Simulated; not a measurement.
**Nb_C in C (Fd-3m), charge 0**

Wanted: the geometry of Nb_C at charge 0 in C (Fd-3m), and the states that it brings. We take a cell of 128 host atoms with 1 C taken out and 1 Nb put in.

Main program and level: unnamed code; plane-wave PAW DFT, PBEsol; relaxation and single points of a defect supercell.

**1. Set-up**

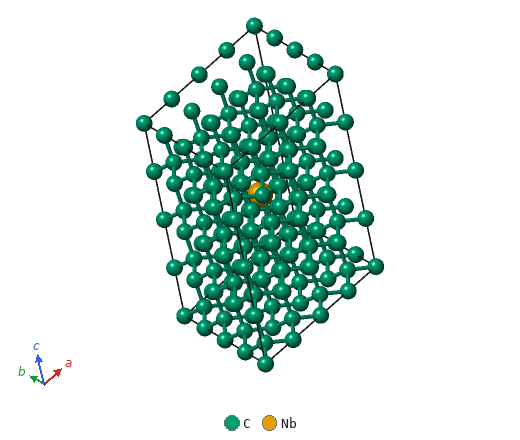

Start, viewed slightly off an axis; carbon teal, niobium orange. Bonds to atoms that aren't drawn are left out. Some periodic images of atoms are drawn too.

The cell holds 128 atoms: 127 C and 1 Nb. Cell: a = 10.052 Å, b = 10.052 Å, c = 10.052 Å, α = 60.0°, β = 60.0°, γ = 60.0°. It derives from C (space group Fd-3m). Nearest the centre at fractional (0.500, 0.500, 0.500): Nb85 at 0.00 Å, C86 at 1.54 Å, C54 at 1.54 Å, C78 at 1.54 Å, C84 at 1.54 Å, C53 at 2.51 Å, C55 at 2.51 Å, C83 at 2.51 Å.

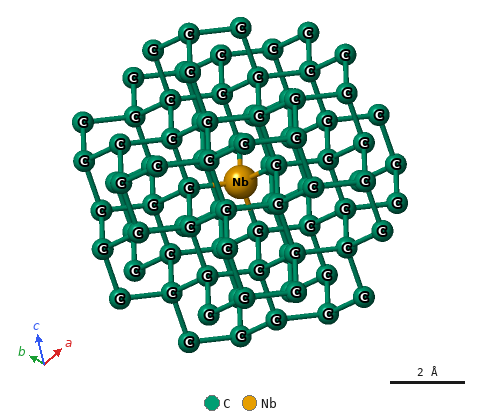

The atoms within 5 Å of the centre.

Known beforehand: the electronic dielectric constant, 5.87, and the static one, 5.87, from a response run on this crystal (DFPT, PBEsol) at that run's own cell.

The cell's shortest repeat is 10.1 Å.

The run is spin-polarised, with the moment locked to 1 μB.

**2. Geometry, PBEsol**

Each atom starts 0.05 Å or so off its site in a random direction: a symmetric start keeps its symmetry, and would miss off-centre moves and Jahn–Teller distortions. Forces are taken at one point at (¼, ¼, ¼). The electron count is odd, so at least one spin is unpaired; this run locks the moment at 1 μB.

Contents of q0_M1.relax/input.yaml:

```yaml
crystal:
  lattice:
    - [0.0, 7.10752372, 7.10752372]
    - [7.10752372, 0.0, 7.10752372]
    - [7.10752372, 7.10752372, 0.0]
  atoms:
    - { symbol: C, position: [0.0, 0.0, 0.0] }
    - { symbol: C, position: [0.0625, 0.0625, 0.0625] }
[... 19 atom lines left out ...]
    - { symbol: C, position: [0.0625, 0.5625, 0.5625] }
[... 1 atom line left out ...]
    - { symbol: C, position: [0.0625, 0.5625, 0.8125] }
[... 21 atom lines left out ...]
    - { symbol: C, position: [0.3125, 0.3125, 0.5625] }
    - { symbol: C, position: [0.25, 0.25, 0.75] }
    - { symbol: C, position: [0.3125, 0.3125, 0.8125] }
[... 3 atom lines left out ...]
    - { symbol: C, position: [0.3125, 0.5625, 0.3125] }
    - { symbol: C, position: [0.25, 0.5, 0.5] }
    - { symbol: C, position: [0.3125, 0.5625, 0.5625] }
    - { symbol: C, position: [0.25, 0.5, 0.75] }
    - { symbol: C, position: [0.3125, 0.5625, 0.8125] }
[... 2 atom lines left out ...]
    - { symbol: C, position: [0.25, 0.75, 0.25] }
    - { symbol: C, position: [0.3125, 0.8125, 0.3125] }
    - { symbol: C, position: [0.25, 0.75, 0.5] }
    - { symbol: C, position: [0.3125, 0.8125, 0.5625] }
    - { symbol: C, position: [0.25, 0.75, 0.75] }
[... 6 atom lines left out ...]
    - { symbol: C, position: [0.5625, 0.0625, 0.5625] }
[... 1 atom line left out ...]
    - { symbol: C, position: [0.5625, 0.0625, 0.8125] }
[... 3 atom lines left out ...]
    - { symbol: C, position: [0.5625, 0.3125, 0.3125] }
    - { symbol: C, position: [0.5, 0.25, 0.5] }
    - { symbol: C, position: [0.5625, 0.3125, 0.5625] }
    - { symbol: C, position: [0.5, 0.25, 0.75] }
    - { symbol: C, position: [0.5625, 0.3125, 0.8125] }
[... 1 atom line left out ...]
    - { symbol: C, position: [0.5625, 0.5625, 0.0625] }
    - { symbol: C, position: [0.5, 0.5, 0.25] }
    - { symbol: C, position: [0.5625, 0.5625, 0.3125] }
    - { symbol: Nb, position: [0.5, 0.5, 0.5] }
    - { symbol: C, position: [0.5625, 0.5625, 0.5625] }
    - { symbol: C, position: [0.5, 0.5, 0.75] }
    - { symbol: C, position: [0.5625, 0.5625, 0.8125] }
[... 1 atom line left out ...]
    - { symbol: C, position: [0.5625, 0.8125, 0.0625] }
    - { symbol: C, position: [0.5, 0.75, 0.25] }
    - { symbol: C, position: [0.5625, 0.8125, 0.3125] }
    - { symbol: C, position: [0.5, 0.75, 0.5] }
    - { symbol: C, position: [0.5625, 0.8125, 0.5625] }
[... 7 atom lines left out ...]
    - { symbol: C, position: [0.8125, 0.0625, 0.5625] }
[... 4 atom lines left out ...]
    - { symbol: C, position: [0.75, 0.25, 0.25] }
    - { symbol: C, position: [0.8125, 0.3125, 0.3125] }
    - { symbol: C, position: [0.75, 0.25, 0.5] }
    - { symbol: C, position: [0.8125, 0.3125, 0.5625] }
    - { symbol: C, position: [0.75, 0.25, 0.75] }
[... 2 atom lines left out ...]
    - { symbol: C, position: [0.8125, 0.5625, 0.0625] }
    - { symbol: C, position: [0.75, 0.5, 0.25] }
    - { symbol: C, position: [0.8125, 0.5625, 0.3125] }
    - { symbol: C, position: [0.75, 0.5, 0.5] }
[... 5 atom lines left out ...]
    - { symbol: C, position: [0.75, 0.75, 0.25] }
[... 4 atom lines left out ...]
    - { symbol: C, position: [0.8125, 0.8125, 0.8125] }
  host:
    repeats: [4, 4, 4]
    atoms:
      - { symbol: C, position: [0.0, 0.0, 0.0] }
      - { symbol: C, position: [0.25, 0.25, 0.25] }
basis:
  ecutwfc: 420
  xc_grid: 2
hamiltonian:
  xc: pbesol
  pseudopotentials: { kind: paw, paw: { folder: soft_1 }, xc_functional: pbe }
kpoints:
  mp_grid: { grid: [1, 1, 1], shift: [0.25, 0.25, 0.25] }
magnetization:
  spin_polarized: true
  initial_magnetization: 1
  spin_locking: { lock_magnetization: hard }
scf:
  occupations: { method: fixed }
  max_iter: 60
output:
  forces: true
  charged_corrections:
    epsilon: 5.87
    static_epsilon: 5.87
    defect_position: [0.5, 0.5, 0.5]
relax:
  f_tol: 0.02
  max_steps: 80
  random_displacement: { amplitude: 0.05, seed: 8262 }
checkpoint:
  write: "../q0_M1.relax.run"
  compress: false
  write_wavefunctions: true
  write_every: 100000
```

Launch:

```
> dft run input.yaml --threads 4 --pin off --max-ram 15073MiB --backend cpu --events-out ev --progress --plain --runs-dir out
```

Numbers of over 12 decimals in the logs are rounded to 6 here.

The program printed:

```text
[... repeated set-up lines and file paths are left out, and long positions are rounded to six places ...]
Engine: dft, x86_64-unknown-linux-gnu
Pseudopotentials: kind: paw
Pseudopotential: C, paw, valence charge 4, recommended cutoff 420 eV (normal), soft_1/C.paw
Pseudopotential: Nb, paw, valence charge 13, recommended cutoff 420 eV (normal), soft_1/Nb.paw
Functional definition: PBEsol
  exchange = pbesol_x
  correlation = pbesol_c
Crystal: 128 atoms, lattice volume = 718.100 Å³
Basis set: ecut = 420 eV, 14163 PW (Γ), exchange–correlation on 144×144×144 points (8 copies of the dense FFT grid, shifted against one another)
Bands: 389, of which v1, the nominal top of the filled ones, is band 261 counted from 1 (260 counted from 0)
Symmetry: 1 space group operations
k-points: 1
Non-local potential: C, projectors of the file, l = 0: 2, l = 1: 2, l = 2: 1
Non-local potential: Nb, projectors of the file, l = 0: 3, l = 1: 2, l = 2: 2, l = 3: 1
PAW form: soft (Blöchl's): semilocal exchange-correlation on the pseudo side does not see the compensation charge
PAW frozen core: C, regenerated for the run's functional, and the local potential with it (the file was generated under x = pbe(κ = 0.804, μ = 0.219515), c = pbe(β = 0.066725))
PAW frozen core: Nb, regenerated for the run's functional, and the local potential with it (the file was generated under x = pbe(κ = 0.804, μ = 0.219515), c = pbe(β = 0.066725))
PAW one-centre angular grid: C, 110 points (default); XC on 64 Gauss nodes
PAW one-centre angular grid: Nb, 590 points (default); XC on 64 Gauss nodes
Initial density: superposition of atomic densities (chi_scale 0.1, normalization cell, long waves kept (reshape's long-wave potential 0.31 eV rms))
Starting moments: Σ|m| = 1 μB on 128 of 128 sites
Initial wavefunctions: pseudopotential atomic-orbital guess
Functional: x = pbesol(κ = 0.804, μ = 0.123457), c = pbesol(β = 0.046)
SCF iter   1: F=—  HF=-35836.673411 eV  |F-HF|=—  |Δ(HF+E_count)|=         —  Δρ=7.61e-2 (↑7.61e-2 ↓7.56e-2)  dr2=2.26e2  dr2_m=8.19e-3  M=1.000 μB ∫|m|=1.001 μB  β_m=0.30  ethr=3.10e-3  ⟨swp⟩=5.0  Hψ=2630  notcnv=0  defer=252
preconditioner: auto → Resta (q_TF=auto, 2.586 Å⁻¹)  ε∞=4.4  [insulator: Δε(μ)=0.119 eV  Ē_g=17.075 eV  n_scr=180 (ndim 8)  ℏωp=31.4 eV  f_vac=0.000  ε∞_Penn≈4.4]
spin=Collinear: Resta preconditioning applied to the charge; magnetization (m = ρ↑ − ρ↓) channel mixes plain (no charge-response kernel on spin).
SCF iter   2: F=—  HF=-35803.395756 eV  |F-HF|=—  |Δ(HF+E_count)|=    3.33e1  Δρ=5.33e-2 (↑5.30e-2 ↓5.33e-2)  dr2=6.14e1  dr2_m=1.21e-1  M=1.000 μB ∫|m|=1.016 μB  β_m=0.47  ethr=3.10e-3  ⟨swp⟩=4.0  Hψ=1330  notcnv=0  defer=251
SCF iter   3: F=—  HF=-35784.390761 eV  |F-HF|=—  |Δ(HF+E_count)|=    1.90e1  Δρ=2.22e-2 (↑2.22e-2 ↓2.08e-2)  dr2=1.23e1  dr2_m=8.33e-2  M=1.000 μB ∫|m|=1.065 μB  β_m=0.55  ethr=3.10e-3  ⟨swp⟩=2.0  Hψ=1328  notcnv=0  defer=248
SCF iter   4: F=—  HF=-35780.713428 eV  |F-HF|=—  |Δ(HF+E_count)|=    3.68e0  Δρ=7.74e-3 (↑7.74e-3 ↓4.62e-3)  dr2=9.80e-1  dr2_m=6.99e-2  M=1.000 μB ∫|m|=1.125 μB  β_m=0.54  ethr=2.36e-3  ⟨swp⟩=3.5  Hψ=1194  notcnv=0  defer=251
SCF iter   5: F=—  HF=-35780.639853 eV  |F-HF|=—  |Δ(HF+E_count)|=   7.36e-2  Δρ=3.22e-3 (↑3.22e-3 ↓2.88e-3)  dr2=2.16e-1  dr2_m=1.06e-2  M=1.000 μB ∫|m|=1.121 μB  β_m=0.76  ethr=1.88e-4  ⟨swp⟩=2.5  Hψ=1059  notcnv=0  defer=253
SCF iter   6: F=—  HF=-35780.656649 eV  |F-HF|=—  |Δ(HF+E_count)|=   1.68e-2  Δρ=8.36e-4 (↑8.36e-4 ↓7.53e-4)  dr2=1.22e-2  dr2_m=5.03e-4  M=1.000 μB ∫|m|=1.119 μB  β_m=0.77  ethr=4.15e-5  ⟨swp⟩=3.0  Hψ=1066  notcnv=0  defer=253
SCF iter   7: F=—  HF=-35780.657742 eV  |F-HF|=—  |Δ(HF+E_count)|=   1.09e-3  Δρ=7.32e-4 (↑7.32e-4 ↓1.62e-4)  dr2=3.11e-3  dr2_m=7.87e-4  M=1.000 μB ∫|m|=1.118 μB  β_m=0.81  ethr=2.34e-6  ⟨swp⟩=2.5  Hψ=1190  notcnv=0  defer=253
SCF iter   8: F=—  HF=-35780.656867 eV  |F-HF|=—  |Δ(HF+E_count)|=   8.75e-4  Δρ=1.29e-4 (↑1.29e-4 ↓5.31e-5)  dr2=1.44e-4  dr2_m=2.29e-5  M=1.000 μB ∫|m|=1.117 μB  β_m=0.84  ethr=5.96e-7  ⟨swp⟩=2.0  Hψ=1180  notcnv=0  defer=253
SCF iter   9: F=—  HF=-35780.656858 eV  |F-HF|=—  |Δ(HF+E_count)|=   9.05e-6  Δρ=4.24e-5 (↑4.24e-5 ↓1.30e-5)  dr2=1.14e-5  dr2_m=3.07e-6  M=1.000 μB ∫|m|=1.117 μB  β_m=0.92  ethr=2.76e-8  ⟨swp⟩=2.0  Hψ=1057  notcnv=0  defer=253
SCF iter  10: F=—  HF=-35780.656858 eV  |F-HF|=—  |Δ(HF+E_count)|=   7.08e-7  Δρ=7.18e-6 (↑7.18e-6 ↓4.40e-6)  dr2=7.30e-7  dr2_m=6.75e-8  M=1.000 μB ∫|m|=1.116 μB  β_m=0.86  ethr=1.92e-9  ⟨swp⟩=3.5  Hψ=1837  notcnv=0
SCF iter  11: F=-35780.656858 eV  HF=-35780.656858 eV  |F-HF|=2.06e-8  |Δ(HF+E_count)|=   9.11e-8  Δρ=2.19e-6 (↑2.19e-6 ↓1.16e-6)  dr2=4.91e-8  dr2_m=8.55e-9  M=1.000 μB ∫|m|=1.116 μB  ethr=1.40e-10  ⟨swp⟩=2.5  Hψ=1308  notcnv=0
SCF 1 converged in 11 iterations: F = -35780.656858 eV  dr2 = 4.91e-8
  greatest PAW one-centre occupation: 0.998 electrons in one spin orbital (limit 2), on the Nb atom at site 84 (counted from 0), in its partial waves of l = 0
relax step   1: F+E_penalty+E_count = -35780.65685827 eV  Δ(F+E_penalty+E_count) = +0.000e0 eV  max|allowed force component| = 2.003e1 eV/Å  Δτ_max = 0.0000 Å  (11 SCF iters, dr2 threshold 1.00e-5 eV, accepted)
[... the SCF cycles and remarks between the steps are left out from here to the last step ...]
relax step   2: F+E_penalty+E_count = -35799.66323239 eV  Δ(F+E_penalty+E_count) = -1.901e1 eV  max|allowed force component| = 8.320e0 eV/Å  Δτ_max = 0.1953 Å  (11 SCF iters, dr2 threshold 1.00e-4 eV, accepted)
relax step   3: F+E_penalty+E_count = -35805.08632339 eV  Δ(F+E_penalty+E_count) = -5.423e0 eV  max|allowed force component| = 7.686e-1 eV/Å  Δτ_max = 0.2000 Å  (7 SCF iters, dr2 threshold 1.00e-4 eV, accepted)
relax step   4: F+E_penalty+E_count = -35804.99552445 eV  Δ(F+E_penalty+E_count) = +9.080e-2 eV  max|allowed force component| = 1.134e0 eV/Å  Δτ_max = 0.1417 Å  (6 SCF iters, dr2 threshold 3.69e-5 eV, rejected (line search))
relax step   5: F+E_penalty+E_count = -35805.15410021 eV  Δ(F+E_penalty+E_count) = -6.778e-2 eV  max|allowed force component| = 1.061e-1 eV/Å  Δτ_max = 0.0609 Å  (9 SCF iters, accepted)
relax step   6: F+E_penalty+E_count = -35805.15550316 eV  Δ(F+E_penalty+E_count) = -1.403e-3 eV  max|allowed force component| = 4.824e-2 eV/Å  Δτ_max = 0.0082 Å  (6 SCF iters, dr2 threshold 7.04e-7 eV, accepted)
relax step   7: F+E_penalty+E_count = -35805.15592772 eV  Δ(F+E_penalty+E_count) = -4.246e-4 eV  max|allowed force component| = 2.690e-2 eV/Å  Δτ_max = 0.0043 Å  (6 SCF iters, accepted)
SCF iter   1: F=—  HF=-35805.157009 eV  |F-HF|=—  |Δ(HF+E_count)|=         —  Δρ=2.49e-4 (↑2.46e-4 ↓2.49e-4)  dr2=7.95e-4  dr2_m=8.19e-5  M=1.000 μB ∫|m|=1.127 μB  β_m=0.30  ethr=1.63e-6  ⟨swp⟩=5.0  Hψ=1480  notcnv=0  defer=253
SCF iter   2: F=—  HF=-35805.156929 eV  |F-HF|=—  |Δ(HF+E_count)|=   7.96e-5  Δρ=1.69e-4 (↑1.66e-4 ↓1.69e-4)  dr2=2.86e-4  dr2_m=4.25e-5  M=1.000 μB ∫|m|=1.127 μB  β_m=0.55  ethr=1.53e-7  ⟨swp⟩=2.0  Hψ=1310  notcnv=0  defer=247
SCF iter   3: F=—  HF=-35805.156933 eV  |F-HF|=—  |Δ(HF+E_count)|=   3.53e-6  Δρ=3.45e-5 (↑3.45e-5 ↓3.23e-5)  dr2=7.99e-6  dr2_m=2.55e-6  M=1.000 μB ∫|m|=1.127 μB  β_m=0.70  ethr=5.50e-8  ⟨swp⟩=3.0  Hψ=1061  notcnv=0  defer=242
SCF iter   4: F=—  HF=-35805.156191 eV  |F-HF|=—  |Δ(HF+E_count)|=   7.42e-4  Δρ=4.08e-6 (↑4.08e-6 ↓3.78e-6)  dr2=2.46e-7  dr2_m=2.41e-8  M=1.000 μB ∫|m|=1.127 μB  β_m=0.72  ethr=1.53e-9  ⟨swp⟩=2.5  Hψ=1058  notcnv=0  defer=242
iter 5 did not close the SCF: its close was put off for a magnetic moment that had not settled (scf_convergence_deferred on its scf_iter line)
SCF iter   5: F=-35805.156191 eV  HF=-35805.156191 eV  |F-HF|=1.45e-8  |Δ(HF+E_count)|=   2.37e-8  Δρ=2.27e-6 (↑2.27e-6 ↓1.33e-6)  dr2=5.01e-8  dr2_m=7.22e-9  M=1.000 μB ∫|m|=1.127 μB  β_m=0.77  ethr=1.92e-11  ⟨swp⟩=4.0  Hψ=1843  notcnv=0
SCF iter   6: F=-35805.156191 eV  HF=-35805.156191 eV  |F-HF|=5.09e-11  |Δ(HF+E_count)|=   1.38e-9  Δρ=3.14e-7 (↑3.14e-7 ↓3.09e-7)  dr2=1.52e-9  dr2_m=7.27e-11  M=1.000 μB ∫|m|=1.127 μB  ethr=9.62e-12  ⟨swp⟩=2.0  Hψ=1849  notcnv=0
SCF 8 converged in 6 iterations: F = -35805.156191 eV  dr2 = 1.52e-9
relax step   8: F+E_penalty+E_count = -35805.15619066 eV  Δ(F+E_penalty+E_count) = -2.629e-4 eV  max|allowed force component| = 1.193e-2 eV/Å  Δτ_max = 0.0066 Å  (6 SCF iters, accepted)
NSCF: frozen V_eff on 1 k-points
the band table was solved once a step of the walk had ended and its energy, with any forces and stress, was formed, with the checks that follow a solve (3672 applications of the Hamiltonian). They found nothing against the state; [...]
SCF converged after 6 iterations
Stability checked in part: among states of this total moment the steps that led to this state did not find it unstable. No probe was made; neither looks for a lower state of another moment (fixed_total_moment; see scf.lower_state_search)
Magnetization: 1.0000 μB (261.0000 up, 260.0000 down)
Absolute magnetization: 1.1266 μB (∫|ρ↑−ρ↓|, with the PAW one-centre terms)
Spin contamination: 0.0027 ħ² per cell (⟨S²⟩ above its minimum at these occupations)
Per-site moments (μB) at R_I (Å): [(-1.5689794959078016e-6, 0.634220), (-3.568760405572835e-5, 0.633867), (6.668203540042327e-5, 0.633431), [... 125 left out ...]
Free energy (F): -35805.156191 eV
Harris-Foulkes:  -35805.156191 eV  (|F-HF|=5.09e-11)
Internal energy: -35805.156191 eV  (E = F + TS)
E sigma→0 (E₀):  -35805.156191 eV
Fermi energy:    16.057275 (↑ 16.057275, ↓ 13.876147) eV
--- Per-component energies (eV) ---
  E_band       = 2336.549818
  E_kinetic    = 11892.123736
  E_local      = -7654.644110  (includes V_loc(G=0)·N_el)
  E_nonlocal   = 3026.401294
  E_hartree    = 1944.406036
  E_xc         = -6211.756817
  E_vxc        = -7693.294937  (∫ρ·V_xc dr)
  E_paw        = -15237.790478  (= ΣΔE_a)
  E_vpaw       = -1122.851189  (= ΣTr[D̂ρ^β])
  E_aug_tail   = 0.002648  (compensation charges beyond the density's cutoff)
  E_ewald      = -23566.766971
  E_core_change = 2.868471  (= ΣΔE_core)
  E_smearing   = -0.000000  (= −TS)
  E_closure    = 0.000000  (closes the sum)
  Σ components = -35805.156191   (vs F -35805.156191, Δ=0.00e0)
--- Forces (eV/Å), atoms counted from 1 ---
  atom   1  C      0.00001029    -0.00037208     0.00019137
  atom   2  C     -0.00065536     0.00068836    -0.00012380
  [... 50 atoms left out ...]
  atom  53  C      0.00003501    -0.00216763    -0.00203496
  atom  54  C     -0.00238341     0.00557171     0.00644232
  atom  55  C      0.00128632    -0.00187924    -0.00185457
  [... 5 atoms left out ...]
  atom  61  C      0.00097810    -0.00045831     0.00154951
  [... 16 atoms left out ...]
  atom  78  C      0.00475097     0.00445865     0.00370160
  atom  79  C     -0.00461200     0.00055023    -0.00318423
  [... 4 atoms left out ...]
  atom  84  C      0.00990339     0.00500018     0.00431300
  atom  85  Nb    -0.00761053    -0.00065362    -0.01192824
  atom  86  C      0.00233585    -0.01128911     0.01187071
  atom  87  C     -0.00167374    -0.00053279    -0.00764238
  [... 41 atoms left out ...]
  max |Σ_I F_I| component: 1.61e-5 eV/Å
--- Band table (eV) ---
  k-point 0 ↑: bands = ["-38.8765", "-15.8437", "-15.6768", "-15.6020", [... 381 left out ...] "24.7405", "24.7421", "24.7967", "24.8124"]
  k-point 0 ↓: bands = ["-38.4683", "-15.6862", "-15.0761", "-15.0040", [... 381 left out ...] "24.7436", "24.7501", "24.8032", "24.8218"]
--- Relaxed structure (8 steps of the walk, 7 accepted, 0 SCFs on fresh bases) ---
  F+E_penalty+E_count = -35805.15619066 eV   max|allowed force component| = 1.193e-2 eV/Å
  atoms:
    - { symbol: C, position: [-9.538715342462008e-5, 0.000297, -0.000497] }
    - { symbol: C, position: [0.062333, 0.063039, 0.061927] }
    [... 50 atoms left out ...]
    - { symbol: C, position: [0.240711, 0.503020, 0.500743] }
    - { symbol: C, position: [0.267446, 0.578799, 0.576929] }
    - { symbol: C, position: [0.243606, 0.501401, 0.753795] }
    [... 5 atoms left out ...]
    - { symbol: C, position: [0.241536, 0.755888, 0.500507] }
    [... 16 atoms left out ...]
    - { symbol: C, position: [0.579101, 0.270402, 0.578687] }
    - { symbol: C, position: [0.501860, 0.242521, 0.755696] }
    [... 4 atoms left out ...]
    - { symbol: C, position: [0.577328, 0.578771, 0.266992] }
    - { symbol: Nb, position: [0.495557, 0.498605, 0.495081] }
    - { symbol: C, position: [0.575557, 0.571625, 0.575236] }
    - { symbol: C, position: [0.501772, 0.500528, 0.754204] }
    [... 41 atoms left out ...]
```

Run time: 2.8 min. Hardware: 4 threads of Intel Xeon 6975P-C (Granite Rapids), shared host; peak memory 3.4 GiB.

[end of part 1 of 2]

[Logs are printed without paths, hosts, clocks, repeated set-up lines and the standing remarks that a program may print on its own settings, such as how far it seeks lower states.]

[Hosts, paths, dates, database ids (printed as entryN), source tags and the programs' standing remarks are cut or masked in the printed files.]

[A defect's name tells the site on which it was built; relaxed atoms can leave that site.]

[For some hosts the program warned that the k-mesh of the response run may be too coarse for force constants and the static dielectric constant; such warnings are not shown here.]
